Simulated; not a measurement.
# LiB3H3 (Fm-3m): single point from a Python script

Wanted for LiB3H3 (Fm-3m): a single point.

All numbers are computed with an electronic-structure code through its Python package. Level of theory: DFT PBEsol, plane waves, PAW.

### Step 1. Starting point

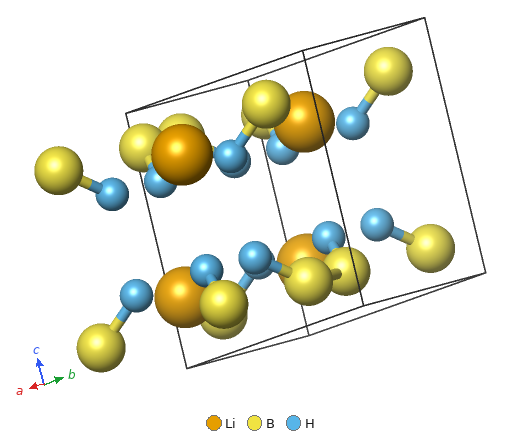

The structure that the script starts from, seen slightly off an axis (lithium amber, boron yellow, hydrogen blue). 2×1×1 cells are drawn. Atoms on cell faces are repeated.

No structure file is read: the coordinates are typed or built in the script.

### Step 2. The script

File scf_lib3h3.py:

```python
"""Self-consistent field of LiB3H3 at the given structure."""

import warnings

import dft as az
from pymatgen.core import Structure

warnings.simplefilter("ignore", az.DeckWarning)

system = (
    az.Lattice.of([0.0, 3.99773, 3.99773], [3.99773, 0.0, 3.99773], [3.99773, 3.99773, 0.0])
    .atom("Li", [0.25, 0.25, 0.25])
    .atom("Li", [0.75, 0.75, 0.75])
    .atom("B", [0.84711, 0.15289, 0.15289])
    .atom("B", [0.15289, 0.84711, 0.84711])
    .atom("B", [0.15289, 0.84711, 0.15289])
    .atom("B", [0.84711, 0.15289, 0.84711])
    .atom("B", [0.15289, 0.15289, 0.84711])
    .atom("B", [0.84711, 0.84711, 0.15289])
    .atom("H", [0.6984, 0.3016, 0.3016])
    .atom("H", [0.3016, 0.6984, 0.6984])
    .atom("H", [0.3016, 0.6984, 0.3016])
    .atom("H", [0.6984, 0.3016, 0.6984])
    .atom("H", [0.3016, 0.3016, 0.6984])
    .atom("H", [0.6984, 0.6984, 0.3016])
)

# functional, basis and sampling
base = (
    system.calculation()
    .functional("PBEsol")
    .basis(39 * az.Ry)
    .kpoints(6, 6, 6, shift=0.5)  # sampling of the Brillouin zone
    .occupations(az.OccupationsMethod.GAUSSIAN, width=0.15)  # smearing steadies the SCF of a metal
    .mixing("anderson", ndim=4, beta=0.2)
    .scf(tolerance=1e-06, max_iterations=60)
)
def show(event):
    row = event["data"]
    if event["event"] == "scf_iter" and row.get("harris_foulkes_ev") is not None:
        print(f"  iteration {row['iter']:3d}  Harris-Foulkes {row['harris_foulkes_ev']:.5f} eV  residual {row['dr2_ev']:.2e}")


result = base.session().plan().execute(on_event=show)
r = result.report

for key in ("converged", "n_iterations", "n_electrons", "n_kpoints", "n_pw", "n_symmetry_ops", "free_energy_ev", "fermi_energy_ev"):
    print(f"{key:18s} {r[key]}")

used = r["setup"]
print("cutoffs (eV):", used["ecut_ev"], used["ecutrho_ev"], " FFT grid:", used["fft_dense"])
print("cell volume {:.3f} A^3, {} symmetry operations".format(used["cell_volume_ang3"], used["n_sym_ops"]))

final = Structure(result.lattice.cell_ang, [s.symbol for s in result.lattice.sites], [s.position_frac for s in result.lattice.sites])
print(final.to(fmt="poscar"))
```

### Step 3. The run

On the command line:

```sh
$ python scf_lib3h3.py
```

The program printed:

```text
  iteration   1  Harris-Foulkes -1418.17384 eV  residual 1.34e-01
  iteration   2  Harris-Foulkes -1418.15629 eV  residual 7.45e-02
  iteration   3  Harris-Foulkes -1418.13614 eV  residual 6.69e-03
  iteration   4  Harris-Foulkes -1418.13548 eV  residual 2.03e-03
  iteration   5  Harris-Foulkes -1418.13566 eV  residual 9.25e-04
  iteration   6  Harris-Foulkes -1418.13547 eV  residual 1.40e-04
  iteration   7  Harris-Foulkes -1418.13544 eV  residual 2.95e-06
  iteration   8  Harris-Foulkes -1418.13544 eV  residual 1.87e-06
  iteration   9  Harris-Foulkes -1418.13544 eV  residual 1.19e-06
  iteration  10  Harris-Foulkes -1418.13544 eV  residual 5.36e-08
converged          True
n_iterations       10
n_electrons        30.0
n_kpoints          28
n_pw               3527
n_symmetry_ops     12
free_energy_ev     -1418.135439960405
fermi_energy_ev    3.058821764638956
cutoffs (eV): 530.622031796766 2122.488127187064  FFT grid: [45, 45, 45]
cell volume 127.782 A^3, 12 symmetry operations
Li2 B6 H6
1.0
   0.0000000000000000    3.9977299999999998    3.9977299999999998
   3.9977299999999998    0.0000000000000000    3.9977299999999998
   3.9977299999999998    3.9977299999999998    0.0000000000000000
Li B H
2 6 6
direct
   0.2500000000000000    0.2500000000000000    0.2500000000000000 Li
   0.7500000000000000    0.7500000000000000    0.7500000000000000 Li
   0.8471100000000000    0.1528900000000000    0.1528900000000000 B
   0.1528900000000000    0.8471100000000000    0.8471100000000000 B
   0.1528900000000000    0.8471100000000000    0.1528900000000000 B
   0.8471100000000000    0.1528900000000000    0.8471100000000000 B
   0.1528900000000000    0.1528900000000000    0.8471100000000000 B
   0.8471100000000000    0.8471100000000000    0.1528900000000000 B
   0.6984000000000000    0.3016000000000000    0.3016000000000000 H
   0.3016000000000000    0.6984000000000000    0.6984000000000000 H
   0.3016000000000000    0.6984000000000000    0.3016000000000000 H
   0.6984000000000000    0.3016000000000000    0.6984000000000000 H
   0.3016000000000000    0.3016000000000000    0.6984000000000000 H
   0.6984000000000000    0.6984000000000000    0.3016000000000000 H
```

It took 3 s on 1 thread of AMD EPYC 9R45 (Zen 5), shared host; peak memory 0.52 GiB.

### Step 4. The run's own record

The report of the run holds:

| item | value |
| --- | --- |
| SCF cycles in all | 10 |
| k-points solved | 28 |
| plane waves | 3527 |
| bands | 29 |
| valence electrons | 30 |
| free energy (eV) | -1418.13544 |
| Fermi level (eV) | 3.059 |
| lowest empty less highest filled level on the mesh, by band count (eV) | 4.773 |

### Step 5. The command-line twin

Run from a file, the same calculation prints its log.

File input.yaml:

```yaml
crystal:
  lattice:
    - [0.0, 3.99773, 3.99773]
    - [3.99773, 0.0, 3.99773]
    - [3.99773, 3.99773, 0.0]
  atoms:
    - { symbol: Li, position: [0.25, 0.25, 0.25] }
    - { symbol: Li, position: [0.75, 0.75, 0.75] }
    - { symbol: B, position: [0.84711, 0.15289, 0.15289] }
    - { symbol: B, position: [0.15289, 0.84711, 0.84711] }
    - { symbol: B, position: [0.15289, 0.84711, 0.15289] }
    - { symbol: B, position: [0.84711, 0.15289, 0.84711] }
    - { symbol: B, position: [0.15289, 0.15289, 0.84711] }
    - { symbol: B, position: [0.84711, 0.84711, 0.15289] }
    - { symbol: H, position: [0.6984, 0.3016, 0.3016] }
    - { symbol: H, position: [0.3016, 0.6984, 0.6984] }
    - { symbol: H, position: [0.3016, 0.6984, 0.3016] }
    - { symbol: H, position: [0.6984, 0.3016, 0.6984] }
    - { symbol: H, position: [0.3016, 0.3016, 0.6984] }
    - { symbol: H, position: [0.6984, 0.6984, 0.3016] }
basis:
  ecutwfc: 530.6220317968
kpoints:
  mp_grid: { grid: [6, 6, 6], shift: [0.5, 0.5, 0.5] }
hamiltonian:
  xc: pbesol
scf:
  max_iter: 60
  convergence: { dr2_threshold: 1.0e-06 }
  mixing: { algorithm: anderson, beta: 0.2, ndim: 4 }
  occupations: { method: gaussian, width: 0.15 }
```

On the command line:

```sh
$ dft run input.yaml --threads 1 --pin off --max-ram 3072MiB --backend cpu --events-out ev --progress --plain --runs-dir out
```

The program printed (excerpt; [...] marks lines left out):

```text
Warning: crystal.symmetry: narrowed to the stabiliser of the k-point mesh — unitary ops 48 → 12; excluded 36 operations that carry a point of the 6×6×6 mesh (shift [0.5, 0.5, 0.5]) off the mesh (the run samples exactly the mesh kpoints.mp_grid names, as under crystal.symmetry.detect: [...]
Warning: RAYON_NUM_THREADS=1 ignored (pool sized by the plan → 1); use --threads N
[...]
Pseudopotentials: kind: paw
Pseudopotential: Li, paw, valence charge 3, recommended cutoff 420 eV (normal), Li.paw
Pseudopotential: B, paw, valence charge 3, recommended cutoff 420 eV (normal), B.paw
Pseudopotential: H, paw, valence charge 1, recommended cutoff 420 eV (normal), H.paw
Functional definition: PBEsol
[...]
Crystal: 14 atoms, lattice volume = 127.782 Å³
Basis set: ecut = 530.6220317968 eV, 3527 PW (Γ)
Bands: 29, of which v1, the nominal top of the filled ones, is band 15 counted from 1 (14 counted from 0)
Symmetry: 12 space group operations
k-points: 28 of 216
[...]
SCF iter   1: F=—  HF=-1418.173841 eV  |F-HF|=—  |Δ(HF+E_count)|=         —  Δρ=6.94e-3  dr2=1.34e-1  ethr=1.77e-3  ⟨swp⟩=7.4  Hψ=4669  notcnv=0
[...]
SCF iter  10: F=-1418.135440 eV  HF=-1418.135440 eV  |F-HF|=1.67e-8  |Δ(HF+E_count)|=   2.54e-7  Δρ=6.63e-6  dr2=5.34e-8  ethr=3.33e-9  ⟨swp⟩=3.0  Hψ=1251  notcnv=0
[...]
SCF converged after 10 iterations
Stability not checked: this state was not tested for a lower state beside it, because the mixer in use, unlike msr1, does not test its closes by its own steps (another_mixer; see scf.mixing.algorithm and scf.lower_state_search)
Free energy (F): -1418.135440 eV
[...]
E sigma→0 (E₀):  -1418.135440 eV
Fermi energy:    3.058822 eV
[...]
```

It took 2 s on 1 thread of AMD EPYC 9R45 (Zen 5), shared host; peak memory 0.46 GiB.

Script and command line differ by 0.000 meV in the energy.

### Step 6. Outcome

| quantity | value |
| --- | --- |
| free energy | -1418.1354 eV (-101.2954 eV/atom) |

The run converged in 10 cycles. Caveats:
- The settings weren't tested for convergence.
- An absolute Fermi energy rests on an arbitrary zero of the periodic potential and has no direct meaning.
- The mesh has less symmetry than the crystal, which the program warned of.
- This cell is a computed structure, which may not be the phase found in nature.
